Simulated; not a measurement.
**BeH2+ (doublet): the correlation ladder at distance Be1–H2 = 1.411 Å, cc-pVQZ**

How much of the correlation energy of BeH2+ (doublet) does each wave-function method recover here?

Computed with an electronic-structure code, Gaussian basis. Level: cc-pVQZ, core rule «outside noble gas», up to 1 orbitals frozen.

To be run: UHF; CCSD(T) on ROHF; CCSD(T) on UHF; CCSDT on ROHF; Full CI.

42 further runs of the same task are left out: 39 that didn't finish, 3 set aside as unsound or not needed. Runs told in other sessions of the task aren't counted.

### 1 The system

The geometry derives from a PBE0/def2-TZVP stationary point (not a proven minimum). One bond is set to the value named and the two fragments are kept rigid.

3 atoms, charge 1, spin multiplicity 2.

Atoms are counted from 1 here; the program's logs count them from 0.

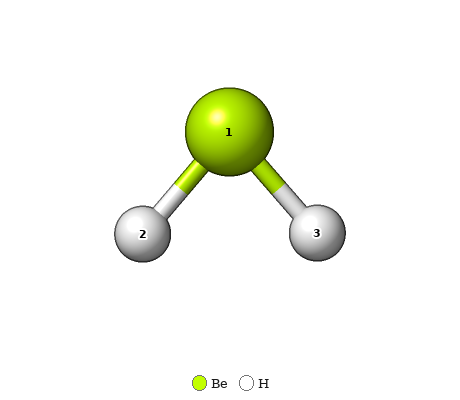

The structure; beryllium green, hydrogen white; atoms are numbered from 1 in the order of the file.

In the tables R marks a restricted open-shell determinant and U an unrestricted one; energies count from the table's Hartree-Fock row.

### 2 UHF

in.yaml reads:

```yaml
crystal:
  periodic: [false, false, false]
  atoms:
    - {symbol: Be, position_ang: [0.000000, -0.195718, 0.000002]}
    - {symbol: H, position_ang: [0.000000, 0.874967, -0.919464]}
    - {symbol: H, position_ang: [0.000000, 0.874985, 0.919447]}
basis:
  gaussian: {orbitals: cc-pVQZ}
total_charge: 1
magnetization: {spin_polarized: true, initial_magnetization: 1}
hamiltonian: {xc: hf}
output: {orbitals: {seedname: orbitals}}
```

The run is started by

```console
> dft run in.yaml --threads 1 --pin off --events-out ev --progress --plain --max-ram 2393MiB
```

Output:

```text
Functional definition: HF
  name "HF"
  cite "Fock, Z. Phys. 61, 126 (1930) doi:10.1007/BF01340294"
  parent pbe
  exchange = exact_x
  correlation = 0
318 factors; their error is unknown
mean field evaluation 1: about -417.6755 eV, gradient 7.2e0 eV
mean field evaluation 2: about -418.1874 eV, gradient 2.4e0 eV
mean field evaluation 4: about -418.2735 eV, gradient 7.4e-2 eV
mean field evaluation 8: about -418.2709 eV, gradient 8.7e-6 eV
mean field -418.27092385 eV, -15.3711729373 hartree, gradient 8.7e-6 eV, S^2 0.776818; 0 other end points of the search recorded, 0 dependent functions left out
reference -418.27092385 eV, -15.3711729373 hartree; 3, 2 occupied and 112, 113 virtual orbitals, 318 factors
Total energy: -418.27092385 eV, -15.3711729373 hartree
```

Wall time 0.27 s (1 thread of Arm Neoverse V1, shared host).

From the report: ⟨S²⟩ of the determinant 0.777 (pure doublet: 0.75).

### 3 CCSD(T) on ROHF

in.yaml: that of step 2 with these lines changed.

```diff
@@ -9,4 +9,4 @@
 total_charge: 1
-magnetization: {spin_polarized: true, initial_magnetization: 1}
-hamiltonian: {xc: hf}
-output: {orbitals: {seedname: orbitals}}
+magnetization: {spin_polarized: false, initial_magnetization: 1}
+correlation: {method: ccsd_t, electrons: outside_noble_gas}
+output: {forces: true}
```

Launched as before.

Output, shortened:

```text
Functional definition: HF
  name "HF"
  cite "Fock, Z. Phys. 61, 126 (1930) doi:10.1007/BF01340294"
  parent pbe
[...]
670 factors; integrals over basis functions are off by at most 8.9e-4 eV
[...]
mean field -418.06957007 eV, -15.3637733222 hartree, gradient 4.3e-6 eV, S^2 0.750000; 2 other end points of the search recorded, 0 dependent functions left out
[...]
1 core orbitals not correlated: weight in the atoms' cores, before any rotation towards them, 1.000 or more for the frozen orbitals, at most 0.000 for the correlated occupied ones
reference -418.06957007 eV, -15.3637733222 hartree; 2, 1 occupied and 112, 113 virtual orbitals, 670 factors
second order -1.18409697 eV of doubles, -0.10950585 eV of singles
cycle   1  -1.49111905 eV  change   -1.9e-1 eV  update   3.9e-2
[...]
cycle  12  -1.60309244 eV  change    1.3e-8 eV  update   4.7e-7
perturbative correction -0.02075677 eV, -0.0007627971 hartree
[...]
Total energy: -419.69341927 eV, -15.4234486797 hartree
Atom 0 at     0.000000    -0.195718     0.000002 Å, force     0.000000     0.104374    -0.000001 eV/Å
Atom 1 at     0.000000     0.874967    -0.919464 Å, force     0.000000    -0.052186     0.047922 eV/Å
Atom 2 at     0.000000     0.874985     0.919447 Å, force    -0.000000    -0.052187    -0.047921 eV/Å
Dipole moment:    -0.000000    -0.577690     0.000006 e Å
```

Run time: 41 s. Hardware: 1 thread of Arm Neoverse V1, shared host; peak memory 1.6 GiB.

From the report: correlation -1.6238 eV; T1 0.030; largest double amplitude 0.05.

### 4 CCSD(T) on UHF

in.yaml: that of step 3 with these lines changed.

```diff
@@ -9,3 +9,3 @@
 total_charge: 1
-magnetization: {spin_polarized: false, initial_magnetization: 1}
+magnetization: {spin_polarized: true, initial_magnetization: 1}
 correlation: {method: ccsd_t, electrons: outside_noble_gas}
```

Launched as before.

Output, shortened:

```text
Functional definition: HF
  name "HF"
  cite "Fock, Z. Phys. 61, 126 (1930) doi:10.1007/BF01340294"
  parent pbe
[...]
670 factors; integrals over basis functions are off by at most 8.9e-4 eV
[...]
mean field -418.27092817 eV, -15.3711730960 hartree, gradient 1.3e-6 eV, S^2 0.776818; 0 other end points of the search recorded, 0 dependent functions left out
1 core orbitals not correlated: weight in the atoms' cores, before any rotation towards them, 1.000 or more for the frozen orbitals, at most 0.000 for the correlated occupied ones
reference -418.27092817 eV, -15.3711730960 hartree; 2, 1 occupied and 112, 113 virtual orbitals, 670 factors
second order -1.07734443 eV of doubles, -0.00000000 eV of singles
cycle   1  -1.26769868 eV  change   -1.9e-1 eV  update   4.2e-2
[...]
cycle  12  -1.40788818 eV  change    8.2e-8 eV  update   5.4e-7
perturbative correction -0.01538495 eV, -0.0005653865 hartree
[...]
Total energy: -419.69420130 eV, -15.4234774188 hartree
Atom 0 at     0.000000    -0.195718     0.000002 Å, force    -0.000000     0.104161    -0.000001 eV/Å
Atom 1 at     0.000000     0.874967    -0.919464 Å, force    -0.000000    -0.052080     0.047177 eV/Å
Atom 2 at     0.000000     0.874985     0.919447 Å, force    -0.000000    -0.052081    -0.047176 eV/Å
Dipole moment:     0.000000    -0.577531     0.000006 e Å
```

Wall time 40 s (1 thread of Arm Neoverse V1, shared host); peak memory 1.6 GiB.

From the report: ⟨S²⟩ of the determinant 0.777 (pure doublet: 0.75); correlation -1.4233 eV; T1 0.019; largest double amplitude 0.05.

### 5 CCSDT on ROHF

in.yaml: that of step 4 with these lines changed.

```diff
@@ -9,4 +9,3 @@
 total_charge: 1
-magnetization: {spin_polarized: true, initial_magnetization: 1}
-correlation: {method: ccsd_t, electrons: outside_noble_gas}
-output: {forces: true}
+magnetization: {spin_polarized: false, initial_magnetization: 1}
+correlation: {method: ccsdt, electrons: outside_noble_gas}
```

The command is unchanged.

Output:

```text
Functional definition: HF
  name "HF"
  cite "Fock, Z. Phys. 61, 126 (1930) doi:10.1007/BF01340294"
  parent pbe
  exchange = exact_x
  correlation = 0
1385 factors; integrals over basis functions are off by at most 9.7e-8 eV
mean field evaluation 1: about -417.7254 eV, gradient 7.6e0 eV
mean field evaluation 2: about -417.7255 eV, gradient 7.6e0 eV
mean field evaluation 4: about -418.0669 eV, gradient 4.5e-1 eV
mean field evaluation 8: about -418.0696 eV, gradient 1.6e-4 eV
mean field evaluation 16: about -418.0695 eV, gradient 8.5e-2 eV
mean field -418.06956984 eV, -15.3637733139 hartree, gradient 4.3e-6 eV, S^2 0.750000; 2 other end points of the search recorded, 0 dependent functions left out
mean field evaluation 32: about -418.2709 eV, gradient 3.4e-4 eV
1 core orbitals not correlated: weight in the atoms' cores, before any rotation towards them, 1.000 or more for the frozen orbitals, at most 0.000 for the correlated occupied ones
reference -418.06956984 eV, -15.3637733139 hartree; 2, 1 occupied and 112, 113 virtual orbitals, 1385 factors
Error: with its amplitudes the run needs 2.49 GiB of memory by its plan, which may be too low or too high, and 2.33 GiB are given
refused for memory
```

It took 7 s on 1 thread of Arm Neoverse V1, shared host.

The run was refused for memory; it gives no energy for the table.

### 6 Full CI

in.yaml: that of step 5 with these lines changed.

```diff
@@ -10,2 +10,2 @@
 magnetization: {spin_polarized: false, initial_magnetization: 1}
-correlation: {method: ccsdt, electrons: outside_noble_gas}
+correlation: {method: fci, electrons: outside_noble_gas}
```

Same command.

Output:

```text
Functional definition: HF
  name "HF"
  cite "Fock, Z. Phys. 61, 126 (1930) doi:10.1007/BF01340294"
  parent pbe
  exchange = exact_x
  correlation = 0
1385 factors; integrals over basis functions are off by at most 9.7e-8 eV
mean field evaluation 1: about -417.7254 eV, gradient 7.6e0 eV
mean field evaluation 2: about -417.7255 eV, gradient 7.6e0 eV
mean field evaluation 4: about -418.0669 eV, gradient 4.5e-1 eV
mean field evaluation 8: about -418.0696 eV, gradient 1.6e-4 eV
mean field evaluation 16: about -416.1132 eV, gradient 9.7e0 eV
mean field -418.06956984 eV, -15.3637733139 hartree, gradient 4.3e-6 eV, S^2 0.750000; 2 other end points of the search recorded, 0 dependent functions left out
1 core orbitals not correlated: weight in the atoms' cores, before any rotation towards them, 1.000 or more for the frozen orbitals, at most 0.000 for the correlated occupied ones
reference -418.06956984 eV, -15.3637733139 hartree; 2, 1 occupied and 112, 113 virtual orbitals, 1385 factors
Error: with vectors over 188113 determinants and the model space of their search the run needs 3.02 GiB of the host's memory, and 2.33 GiB are given
refused for memory
```

Wall time 7 s (1 thread of Arm Neoverse V1, shared host); peak memory 0.65 GiB.

The run was refused for memory; it gives no energy for the table.

### 7 Misses and costs

No level here is safe as a reference; RCCSD(T) serves as a yardstick only. Rows without a time are mean-field rows or come out of runs for another level: lower rungs of the coupled-cluster runs, or the Hartree-Fock search. The times of RCCSD(T), UCCSD(T) include forces.

Differences are taken before rounding.

| method | energy from the lowest ROHF (kcal/mol) | from RCCSD(T) (kcal/mol) | time |
| --- | --- | --- | --- |
| ROHF | 0.00 | +37.45 |  |
| UHF | -4.64 | +32.80 |  |
| RMP2 | -29.83 | +7.62 |  |
| UMP2 | -29.49 | +7.96 |  |
| RCCSD | -36.97 | +0.48 |  |
| UCCSD | -37.11 | +0.34 |  |
| RCCSD(T) | -37.45 | 0 | 41 s |
| UCCSD(T) | -37.46 | -0.02 | 40 s |

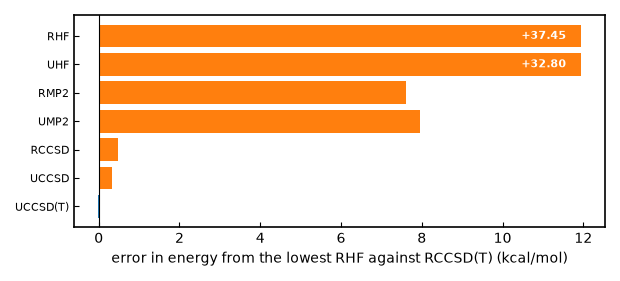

Deviations from RCCSD(T), method by method. Bars with a number in them are cut short.

### 8 Outcome

| quantity | value |
| --- | --- |
| RCCSD(T) from the ROHF energy | -1.6238 eV |
| RMP2 from RCCSD(T) | +7.62 kcal/mol |
| UMP2 from RCCSD(T) | +7.96 kcal/mol |
| RCCSD from RCCSD(T) | +0.48 kcal/mol |
| UCCSD(T) from RCCSD(T) | -0.02 kcal/mol |
| T1 diagnostic | 0.030 |

**Reading.** UCCSD(T) lands -0.02 kcal/mol from the yardstick (0.0 % of the correlation energy).
